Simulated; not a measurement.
# MoO (septet): PBE, r2SCAN, PBE0, B3LYP, wB97M-V, B2PLYP over vertical spin and charge gaps, def2-TZVPP

How well do these functionals follow the top wave-function level for MoO (septet) over vertical spin and charge gaps?

Computed with an electronic-structure code, Gaussian basis. Level: def2-TZVPP, all electrons in the functionals, frozen cores in the correlation of double hybrids and RPA.

Plan: PBE, r2SCAN, PBE0, B3LYP, wB97M-V, B2PLYP, at charge 0, septet; charge 0, quintet; charge 0, nonet; charge 1, sextet; charge 1, octet.

9 further runs of the same task are left out: 4 for a known fault of the program, 5 set aside as unsound or not needed.

**1. What is computed**

The geometry is a PBE0/def2-TZVP stationary point (not a proven minimum). No spin-orbit coupling is included. Elements past krypton take def2 core potentials.

2 atoms, charge 0, spin multiplicity 7.

Atoms are counted from 1 here; the program's logs count them from 0.

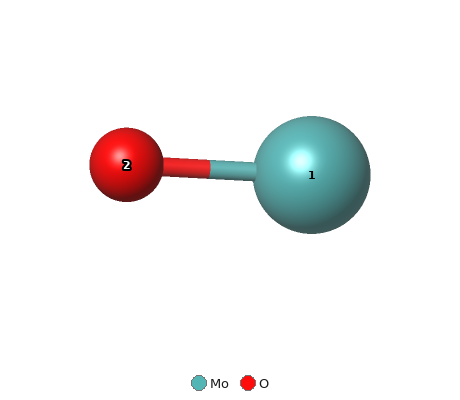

The structure; molybdenum teal, oxygen red; atoms are numbered from 1 in the order of the file.

No dispersion term is added; wB97M-V holds VV10 nonlocal correlation. B3LYP takes the VWN-RPA correlation.

The geometry shown and the zero of energy belong to the point charge 0, septet. The yardstick, UCCSD(T), and other wave-function levels (R restricted, U unrestricted, valence and pair active spaces) come from earlier runs.

**2. PBE, charge 0, septet**

in.yaml reads:

```yaml
crystal:
  periodic: [false, false, false]
  atoms:
    - {symbol: Mo, position_ang: [0.000000, 0.000000, 0.000000]}
    - {symbol: O, position_ang: [0.000000, 0.000000, 1.989800]}
basis:
  gaussian: {orbitals: def2-TZVPP}
magnetization: {spin_polarized: true, initial_magnetization: 6}
hamiltonian: {xc: {name: PBE}}
output: {orbitals: {seedname: orbitals}}
```

Command:

```bash
> dft run in.yaml --threads 1 --pin off --events-out ev --progress --plain --max-ram 3968MiB --backend cpu
```

What it wrote (excerpt; [...] marks lines left out):

```text
Functional definition: PBE
  name "PBE"
  cite "Perdew, Burke & Ernzerhof, Phys. Rev. Lett. 77, 3865 (1996) doi:10.1103/PhysRevLett.77.3865"
  parent pbe
[...]
450 factors; their error is unknown
[...]
mean field -3898.06015992 eV, -143.2510686770 hartree, gradient 1.9e-5 eV, S^2 12.006963; 10 other end points of the search recorded, 0 dependent functions left out
reference -3898.06020582 eV, -143.2510703639 hartree; 14, 8 occupied and 73, 79 virtual orbitals, 450 factors
Total energy: -3898.06020582 eV, -143.2510703639 hartree
```

Run time: 7 s. Hardware: 1 thread of AMD EPYC 7R13, shared host.

From the report: ⟨S²⟩ of the determinant 12.007 (pure septet: 12.00).

**3. PBE, charge 0, quintet**

in.yaml: that of step 2 with these lines changed.

```diff
@@ -7,3 +7,3 @@
   gaussian: {orbitals: def2-TZVPP}
-magnetization: {spin_polarized: true, initial_magnetization: 6}
+magnetization: {spin_polarized: true, initial_magnetization: 4}
 hamiltonian: {xc: {name: PBE}}
```

Launched as before.

What it wrote (excerpt; [...] marks lines left out):

```text
Functional definition: PBE
  name "PBE"
  cite "Perdew, Burke & Ernzerhof, Phys. Rev. Lett. 77, 3865 (1996) doi:10.1103/PhysRevLett.77.3865"
  parent pbe
[...]
450 factors; their error is unknown
[...]
mean field -3899.84927691 eV, -143.3168175137 hartree, gradient 4.0e-5 eV, S^2 6.189001; 10 other end points of the search recorded, 0 dependent functions left out
reference -3899.84932240 eV, -143.3168191855 hartree; 13, 9 occupied and 74, 78 virtual orbitals, 450 factors
Total energy: -3899.84932240 eV, -143.3168191855 hartree
```

It took 14 s on 1 thread of AMD EPYC 7R13, shared host.

From the report: ⟨S²⟩ of the determinant 6.189 (pure quintet: 6.00).

From charge 0, septet: -41.3 kcal/mol.

**4. PBE, charge 0, nonet**

in.yaml: that of step 3 with these lines changed.

```diff
@@ -7,3 +7,3 @@
   gaussian: {orbitals: def2-TZVPP}
-magnetization: {spin_polarized: true, initial_magnetization: 4}
+magnetization: {spin_polarized: true, initial_magnetization: 8}
 hamiltonian: {xc: {name: PBE}}
```

Same command.

What it wrote (excerpt; [...] marks lines left out):

```text
Functional definition: PBE
  name "PBE"
  cite "Perdew, Burke & Ernzerhof, Phys. Rev. Lett. 77, 3865 (1996) doi:10.1103/PhysRevLett.77.3865"
  parent pbe
[...]
450 factors; their error is unknown
[...]
mean field -3892.86122829 eV, -143.0600114636 hartree, gradient 1.3e-5 eV, S^2 20.002767; 11 other end points of the search recorded, 0 dependent functions left out
reference -3892.86127398 eV, -143.0600131425 hartree; 15, 7 occupied and 72, 80 virtual orbitals, 450 factors
Total energy: -3892.86127398 eV, -143.0600131425 hartree
```

Run time: 11 s. Hardware: 1 thread of AMD EPYC 7R13, shared host.

From the report: ⟨S²⟩ of the determinant 20.003 (pure nonet: 20.00).

From charge 0, septet: +119.9 kcal/mol.

**5. PBE, charge 1, sextet**

in.yaml: that of step 4 with these lines changed.

```diff
@@ -7,3 +7,4 @@
   gaussian: {orbitals: def2-TZVPP}
-magnetization: {spin_polarized: true, initial_magnetization: 8}
+total_charge: 1
+magnetization: {spin_polarized: true, initial_magnetization: 5}
 hamiltonian: {xc: {name: PBE}}
```

The command is unchanged.

What it wrote (excerpt; [...] marks lines left out):

```text
Functional definition: PBE
  name "PBE"
  cite "Perdew, Burke & Ernzerhof, Phys. Rev. Lett. 77, 3865 (1996) doi:10.1103/PhysRevLett.77.3865"
  parent pbe
[...]
450 factors; their error is unknown
[...]
mean field -3889.95838839 eV, -142.9533340649 hartree, gradient 7.7e-6 eV, S^2 8.767363; 13 other end points of the search recorded, 0 dependent functions left out
reference -3889.95842878 eV, -142.9533355492 hartree; 13, 8 occupied and 74, 79 virtual orbitals, 450 factors
Total energy: -3889.95842878 eV, -142.9533355492 hartree
```

Wall time 17 s (1 thread of AMD EPYC 7R13, shared host).

From the report: ⟨S²⟩ of the determinant 8.767 (pure sextet: 8.75).

From charge 0, septet: +186.8 kcal/mol.

**6. PBE, charge 1, octet**

in.yaml: that of step 5 with these lines changed.

```diff
@@ -8,3 +8,3 @@
 total_charge: 1
-magnetization: {spin_polarized: true, initial_magnetization: 5}
+magnetization: {spin_polarized: true, initial_magnetization: 7}
 hamiltonian: {xc: {name: PBE}}
```

The command is unchanged.

What it wrote (excerpt; [...] marks lines left out):

```text
Functional definition: PBE
  name "PBE"
  cite "Perdew, Burke & Ernzerhof, Phys. Rev. Lett. 77, 3865 (1996) doi:10.1103/PhysRevLett.77.3865"
  parent pbe
[...]
450 factors; their error is unknown
[...]
mean field -3887.11011582 eV, -142.8486619785 hartree, gradient 4.2e-5 eV, S^2 15.753253; 4 other end points of the search recorded, 0 dependent functions left out
reference -3887.11016581 eV, -142.8486638155 hartree; 14, 7 occupied and 73, 80 virtual orbitals, 450 factors
Total energy: -3887.11016581 eV, -142.8486638155 hartree
```

Run time: 3.6 s. Hardware: 1 thread of AMD EPYC 7R13, shared host.

From the report: ⟨S²⟩ of the determinant 15.753 (pure octet: 15.75).

From charge 0, septet: +252.5 kcal/mol.

**7. r2SCAN, charge 0, septet**

in.yaml reads:

```yaml
crystal:
  periodic: [false, false, false]
  atoms:
    - {symbol: Mo, position_ang: [0.000000, 0.000000, 0.000000]}
    - {symbol: O, position_ang: [0.000000, 0.000000, 1.989800]}
basis:
  gaussian: {orbitals: def2-TZVPP}
magnetization: {spin_polarized: true, initial_magnetization: 6}
hamiltonian: {xc: {name: r2SCAN}}
output: {forces: true}
```

Launched as before.

What it wrote (excerpt; [...] marks lines left out):

```text
Functional definition: r2SCAN
  name "r2SCAN"
  cite "Furness, Kaplan, Ning, Perdew & Sun, J. Phys. Chem. Lett. 11, 8208 (2020) doi:10.1021/acs.jpclett.0c02405"
  cite "Furness, Kaplan, Ning, Perdew & Sun, J. Phys. Chem. Lett. 11, 9248 (2020) doi:10.1021/acs.jpclett.0c03077"
  parent r2scan
[...]
450 factors; their error is unknown
[...]
mean field -3899.94144417 eV, -143.3202045979 hartree, gradient 2.4e-5 eV, S^2 12.012656; 3 other end points of the search recorded, 0 dependent functions left out
[...]
reference -3899.94146900 eV, -143.3202055105 hartree; 14, 8 occupied and 73, 79 virtual orbitals, 450 factors
Total energy: -3899.94146900 eV, -143.3202055105 hartree
Atom 0 at     0.000000     0.000000     0.000000 Å, force    -0.000000    -0.000000    -0.041799 eV/Å
Atom 1 at     0.000000     0.000000     1.989800 Å, force     0.000000     0.000000     0.041799 eV/Å
Dipole moment:    -0.000000     0.000000    -0.634979 e Å
```

It took 5.5 s on 1 thread of AMD EPYC 7R13, shared host.

From the report: ⟨S²⟩ of the determinant 12.013 (pure septet: 12.00).

**8. r2SCAN, charge 0, quintet**

in.yaml: that of step 7 with these lines changed.

```diff
@@ -7,3 +7,3 @@
   gaussian: {orbitals: def2-TZVPP}
-magnetization: {spin_polarized: true, initial_magnetization: 6}
+magnetization: {spin_polarized: true, initial_magnetization: 4}
 hamiltonian: {xc: {name: r2SCAN}}
```

Launched as before.

What it wrote (excerpt; [...] marks lines left out):

```text
Functional definition: r2SCAN
  name "r2SCAN"
  cite "Furness, Kaplan, Ning, Perdew & Sun, J. Phys. Chem. Lett. 11, 8208 (2020) doi:10.1021/acs.jpclett.0c02405"
  cite "Furness, Kaplan, Ning, Perdew & Sun, J. Phys. Chem. Lett. 11, 9248 (2020) doi:10.1021/acs.jpclett.0c03077"
  parent r2scan
[...]
450 factors; their error is unknown
[...]
mean field -3901.26875639 eV, -143.3689824225 hartree, gradient 2.1e-5 eV, S^2 6.415338; 9 other end points of the search recorded, 0 dependent functions left out
[...]
reference -3901.26878162 eV, -143.3689833494 hartree; 13, 9 occupied and 74, 78 virtual orbitals, 450 factors
Total energy: -3901.26878162 eV, -143.3689833494 hartree
Atom 0 at     0.000000     0.000000     0.000000 Å, force    -0.000000    -0.000000     5.245385 eV/Å
Atom 1 at     0.000000     0.000000     1.989800 Å, force     0.000000     0.000000    -5.245385 eV/Å
Dipole moment:    -0.000000     0.000000    -0.940588 e Å
```

Wall time 23 s (1 thread of AMD EPYC 7R13, shared host).

From the report: ⟨S²⟩ of the determinant 6.415 (pure quintet: 6.00).

From charge 0, septet: -30.6 kcal/mol.

**9. r2SCAN, charge 0, nonet**

in.yaml: that of step 8 with these lines changed.

```diff
@@ -7,4 +7,3 @@
   gaussian: {orbitals: def2-TZVPP}
-magnetization: {spin_polarized: true, initial_magnetization: 4}
+magnetization: {spin_polarized: true, initial_magnetization: 8}
 hamiltonian: {xc: {name: r2SCAN}}
-output: {forces: true}
```

Same command.

What it wrote (excerpt; [...] marks lines left out):

```text
Functional definition: r2SCAN
  name "r2SCAN"
  cite "Furness, Kaplan, Ning, Perdew & Sun, J. Phys. Chem. Lett. 11, 8208 (2020) doi:10.1021/acs.jpclett.0c02405"
  cite "Furness, Kaplan, Ning, Perdew & Sun, J. Phys. Chem. Lett. 11, 9248 (2020) doi:10.1021/acs.jpclett.0c03077"
  parent r2scan
[...]
450 factors; their error is unknown
[...]
mean field -3895.02551813 eV, -143.1395476482 hartree, gradient 7.4e-6 eV, S^2 20.005492; 5 other end points of the search recorded, 0 dependent functions left out
reference -3895.02554113 eV, -143.1395484935 hartree; 15, 7 occupied and 72, 80 virtual orbitals, 450 factors
Total energy: -3895.02554113 eV, -143.1395484935 hartree
```

It took 10 s on 1 thread of AMD EPYC 7R13, shared host.

From the report: ⟨S²⟩ of the determinant 20.005 (pure nonet: 20.00).

From charge 0, septet: +113.4 kcal/mol.

**10. r2SCAN, charge 1, sextet**

in.yaml: that of step 9 with these lines changed.

```diff
@@ -7,3 +7,4 @@
   gaussian: {orbitals: def2-TZVPP}
-magnetization: {spin_polarized: true, initial_magnetization: 8}
+total_charge: 1
+magnetization: {spin_polarized: true, initial_magnetization: 5}
 hamiltonian: {xc: {name: r2SCAN}}
```

Launched as before.

What it wrote (excerpt; [...] marks lines left out):

```text
Functional definition: r2SCAN
  name "r2SCAN"
  cite "Furness, Kaplan, Ning, Perdew & Sun, J. Phys. Chem. Lett. 11, 8208 (2020) doi:10.1021/acs.jpclett.0c02405"
  cite "Furness, Kaplan, Ning, Perdew & Sun, J. Phys. Chem. Lett. 11, 9248 (2020) doi:10.1021/acs.jpclett.0c03077"
  parent r2scan
[...]
450 factors; their error is unknown
[...]
mean field -3891.67856557 eV, -143.0165494101 hartree, gradient 9.2e-6 eV, S^2 8.785996; 17 other end points of the search recorded, 0 dependent functions left out
reference -3891.67857698 eV, -143.0165498294 hartree; 13, 8 occupied and 74, 79 virtual orbitals, 450 factors
Total energy: -3891.67857698 eV, -143.0165498294 hartree
```

Wall time 35 s (1 thread of AMD EPYC 7R13, shared host).

From the report: ⟨S²⟩ of the determinant 8.786 (pure sextet: 8.75).

From charge 0, septet: +190.5 kcal/mol.

**11. r2SCAN, charge 1, octet**

in.yaml: that of step 10 with these lines changed.

```diff
@@ -8,3 +8,3 @@
 total_charge: 1
-magnetization: {spin_polarized: true, initial_magnetization: 5}
+magnetization: {spin_polarized: true, initial_magnetization: 7}
 hamiltonian: {xc: {name: r2SCAN}}
```

Launched as before.

What it wrote (excerpt; [...] marks lines left out):

```text
Functional definition: r2SCAN
  name "r2SCAN"
  cite "Furness, Kaplan, Ning, Perdew & Sun, J. Phys. Chem. Lett. 11, 8208 (2020) doi:10.1021/acs.jpclett.0c02405"
  cite "Furness, Kaplan, Ning, Perdew & Sun, J. Phys. Chem. Lett. 11, 9248 (2020) doi:10.1021/acs.jpclett.0c03077"
  parent r2scan
[...]
450 factors; their error is unknown
[...]
mean field -3889.25089870 eV, -142.9273342982 hartree, gradient 1.2e-5 eV, S^2 15.756264; 1 other end points of the search recorded, 0 dependent functions left out
reference -3889.25091409 eV, -142.9273348639 hartree; 14, 7 occupied and 73, 80 virtual orbitals, 450 factors
Total energy: -3889.25091409 eV, -142.9273348639 hartree
```

Run time: 6.5 s. Hardware: 1 thread of AMD EPYC 7R13, shared host.

From the report: ⟨S²⟩ of the determinant 15.756 (pure octet: 15.75).

From charge 0, septet: +246.5 kcal/mol.

**12. PBE0, charge 0, septet**

in.yaml reads:

```yaml
crystal:
  periodic: [false, false, false]
  atoms:
    - {symbol: Mo, position_ang: [0.000000, 0.000000, 0.000000]}
    - {symbol: O, position_ang: [0.000000, 0.000000, 1.989800]}
basis:
  gaussian: {orbitals: def2-TZVPP}
magnetization: {spin_polarized: true, initial_magnetization: 6}
hamiltonian: {xc: {name: PBE0}}
output: {forces: true, orbitals: {seedname: orbitals}}
```

Launched as before.

What it wrote (excerpt; [...] marks lines left out):

```text
Functional definition: PBE0
  name "PBE0"
  cite "Adamo & Barone, J. Chem. Phys. 110, 6158 (1999) doi:10.1063/1.478522"
  cite "Perdew, Burke & Ernzerhof, Phys. Rev. Lett. 77, 3865 (1996) doi:10.1103/PhysRevLett.77.3865"
  parent pbe
[...]
520 factors; their error is unknown
[...]
mean field -3897.33003054 eV, -143.2242369171 hartree, gradient 3.6e-5 eV, S^2 12.008868; 2 other end points of the search recorded, 0 dependent functions left out
[...]
reference -3897.33006480 eV, -143.2242381761 hartree; 14, 8 occupied and 73, 79 virtual orbitals, 520 factors
Total energy: -3897.33006480 eV, -143.2242381761 hartree
Atom 0 at     0.000000     0.000000     0.000000 Å, force    -0.000000    -0.000000     0.008520 eV/Å
Atom 1 at     0.000000     0.000000     1.989800 Å, force     0.000000     0.000000    -0.008520 eV/Å
Dipole moment:    -0.000000     0.000000    -0.708113 e Å
```

Run time: 2.4 s. Hardware: 1 thread of AMD EPYC 7R13, shared host.

From the report: ⟨S²⟩ of the determinant 12.009 (pure septet: 12.00).

**13. PBE0, charge 0, quintet**

in.yaml: that of step 12 with these lines changed.

```diff
@@ -7,3 +7,3 @@
   gaussian: {orbitals: def2-TZVPP}
-magnetization: {spin_polarized: true, initial_magnetization: 6}
+magnetization: {spin_polarized: true, initial_magnetization: 4}
 hamiltonian: {xc: {name: PBE0}}
```

The command is unchanged.

What it wrote (excerpt; [...] marks lines left out):

```text
Functional definition: PBE0
  name "PBE0"
  cite "Adamo & Barone, J. Chem. Phys. 110, 6158 (1999) doi:10.1063/1.478522"
  cite "Perdew, Burke & Ernzerhof, Phys. Rev. Lett. 77, 3865 (1996) doi:10.1103/PhysRevLett.77.3865"
  parent pbe
[...]
520 factors; their error is unknown
[...]
mean field -3898.48659527 eV, -143.2667398871 hartree, gradient 4.4e-5 eV, S^2 6.506315; 11 other end points of the search recorded, 0 dependent functions left out
[...]
reference -3898.48662965 eV, -143.2667411507 hartree; 13, 9 occupied and 74, 78 virtual orbitals, 520 factors
Total energy: -3898.48662965 eV, -143.2667411507 hartree
Atom 0 at     0.000000     0.000000     0.000000 Å, force    -0.000000    -0.000000     4.975276 eV/Å
Atom 1 at     0.000000     0.000000     1.989800 Å, force     0.000000     0.000000    -4.975276 eV/Å
Dipole moment:    -0.000000     0.000000    -0.971498 e Å
```

Run time: 9.5 s. Hardware: 1 thread of AMD EPYC 7R13, shared host.

From the report: ⟨S²⟩ of the determinant 6.506 (pure quintet: 6.00). The determinant is far from a pure spin state, so its energy mixes those of several spin states (harmless only where they are near-degenerate, as at dissociation).

From charge 0, septet: -26.7 kcal/mol.

Orbitals, density, ELF and potential are computed afterwards from the orbital file.

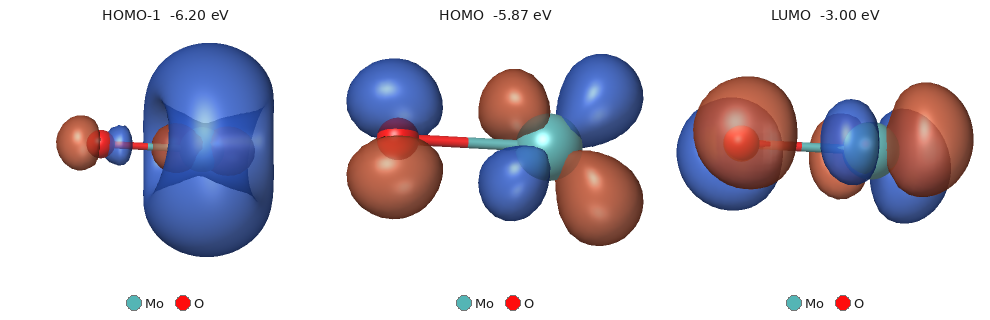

PBE0/def2-TZVPP orbitals (alpha spin) near the gap, drawn at the value that encloses 70 % of each; the two colours are the two signs.

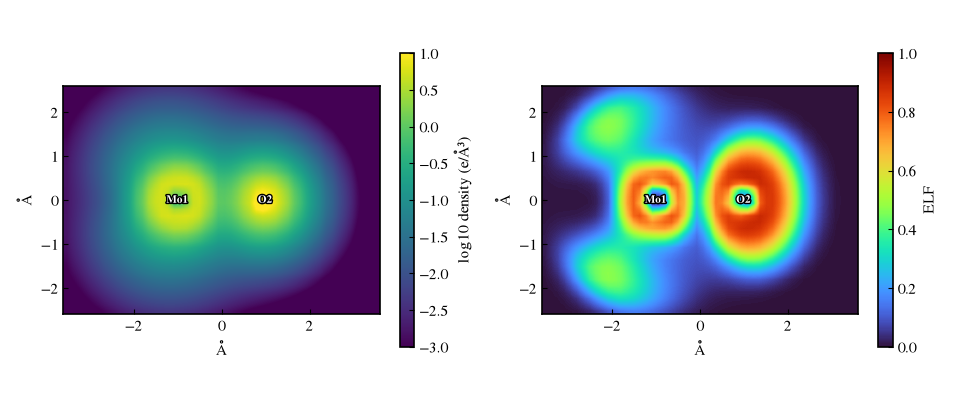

Density (left) and ELF (right) in a plane through or near 2 of the atoms.

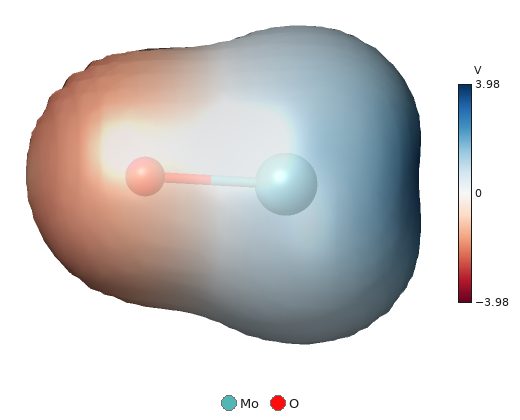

The potential that a unit positive charge feels on the 0.002 e/bohr³ surface, from -2.00 V near O2 to 3.98 V near Mo1.

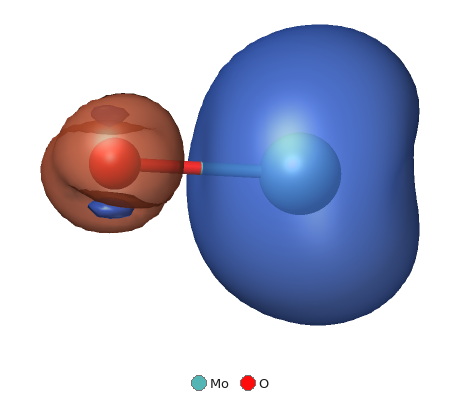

Spin density at ±0.07 e/Å³ (alpha excess blue, beta excess red).

**14. PBE0, charge 0, nonet**

in.yaml reads:

```yaml
crystal:
  periodic: [false, false, false]
  atoms:
    - {symbol: Mo, position_ang: [0.000000, 0.000000, 0.000000]}
    - {symbol: O, position_ang: [0.000000, 0.000000, 1.989800]}
basis:
  gaussian: {orbitals: def2-TZVPP}
magnetization: {spin_polarized: true, initial_magnetization: 8}
hamiltonian: {xc: {name: PBE0}}
output: {orbitals: {seedname: orbitals}}
```

Same command.

What it wrote (excerpt; [...] marks lines left out):

```text
Functional definition: PBE0
  name "PBE0"
  cite "Adamo & Barone, J. Chem. Phys. 110, 6158 (1999) doi:10.1063/1.478522"
  cite "Perdew, Burke & Ernzerhof, Phys. Rev. Lett. 77, 3865 (1996) doi:10.1103/PhysRevLett.77.3865"
  parent pbe
[...]
520 factors; their error is unknown
[...]
mean field -3892.57772841 eV, -143.0495930351 hartree, gradient 1.9e-5 eV, S^2 20.003737; 2 other end points of the search recorded, 0 dependent functions left out
reference -3892.57776274 eV, -143.0495942967 hartree; 15, 7 occupied and 72, 80 virtual orbitals, 520 factors
Total energy: -3892.57776274 eV, -143.0495942967 hartree
```

It took 3.8 s on 1 thread of AMD EPYC 7R13, shared host.

From the report: ⟨S²⟩ of the determinant 20.004 (pure nonet: 20.00).

From charge 0, septet: +109.6 kcal/mol.

Orbitals, density, ELF and potential are computed afterwards from the orbital file.

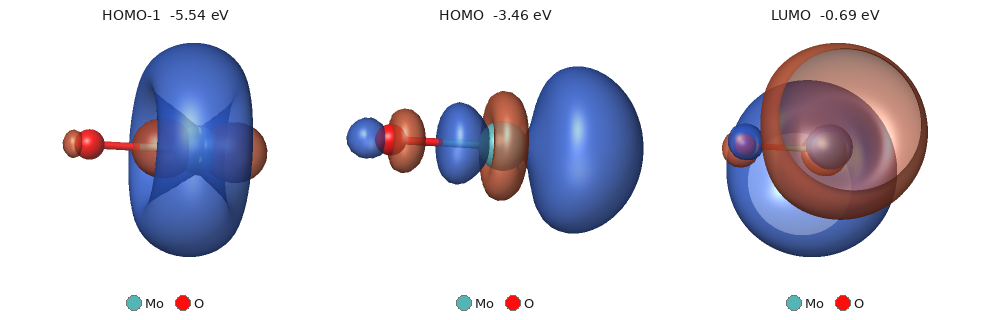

Frontier orbitals at PBE0/def2-TZVPP (alpha spin); each surface holds 70 % of the orbital's density, blue and red mark the sign. The LUMO is diffuse and is cut off by the edge of the grid.

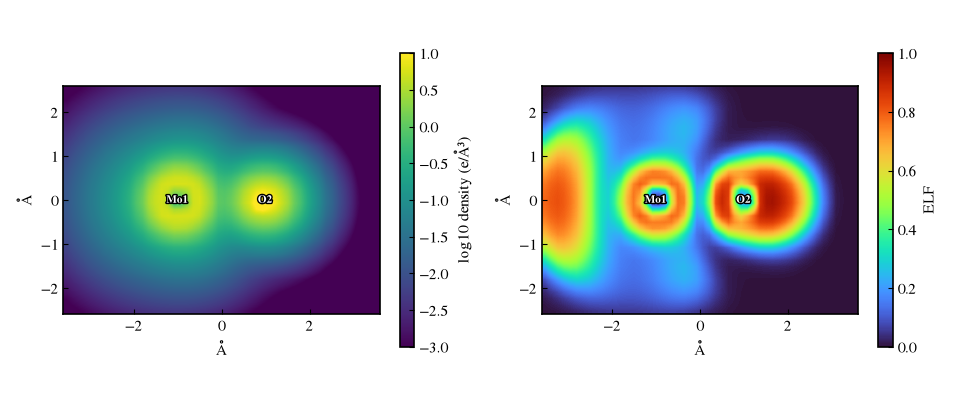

Density (left) and ELF (right) in a plane through or near 2 of the atoms.

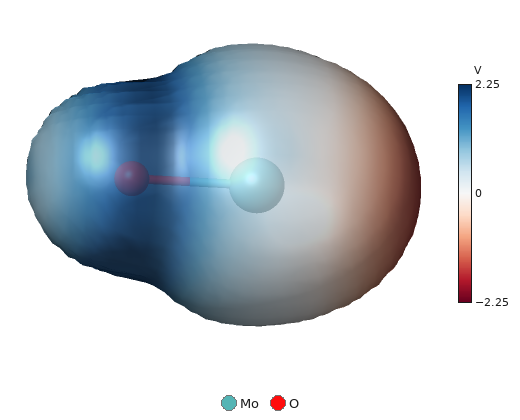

The potential that a unit positive charge feels on the 0.002 e/bohr³ surface, from -1.55 V near Mo1 to 2.25 V near O2.

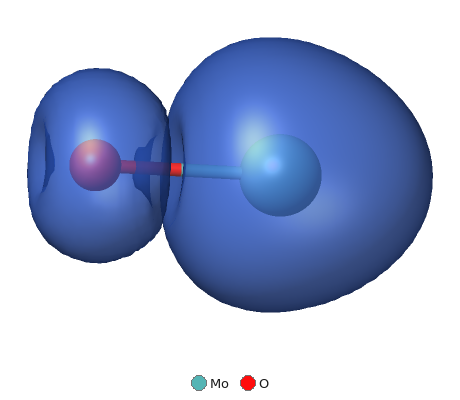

Spin density at ±0.1 e/Å³ (alpha excess blue, beta excess red).

**15. PBE0, charge 1, sextet**

in.yaml: that of step 14 with these lines changed.

```diff
@@ -7,3 +7,4 @@
   gaussian: {orbitals: def2-TZVPP}
-magnetization: {spin_polarized: true, initial_magnetization: 8}
+total_charge: 1
+magnetization: {spin_polarized: true, initial_magnetization: 5}
 hamiltonian: {xc: {name: PBE0}}
```

Launched as before.

What it wrote (excerpt; [...] marks lines left out):

```text
Functional definition: PBE0
  name "PBE0"
  cite "Adamo & Barone, J. Chem. Phys. 110, 6158 (1999) doi:10.1063/1.478522"
  cite "Perdew, Burke & Ernzerhof, Phys. Rev. Lett. 77, 3865 (1996) doi:10.1103/PhysRevLett.77.3865"
  parent pbe
[...]
520 factors; their error is unknown
[...]
mean field -3889.25444665 eV, -142.9274646832 hartree, gradient 3.9e-6 eV, S^2 8.761658; 4 other end points of the search recorded, 0 dependent functions left out
reference -3889.25447742 eV, -142.9274658138 hartree; 13, 8 occupied and 74, 79 virtual orbitals, 520 factors
Total energy: -3889.25447742 eV, -142.9274658138 hartree
```

Wall time 4.8 s (1 thread of AMD EPYC 7R13, shared host).

From the report: ⟨S²⟩ of the determinant 8.762 (pure sextet: 8.75).

From charge 0, septet: +186.2 kcal/mol.

(Continued in part 2 of 3.)
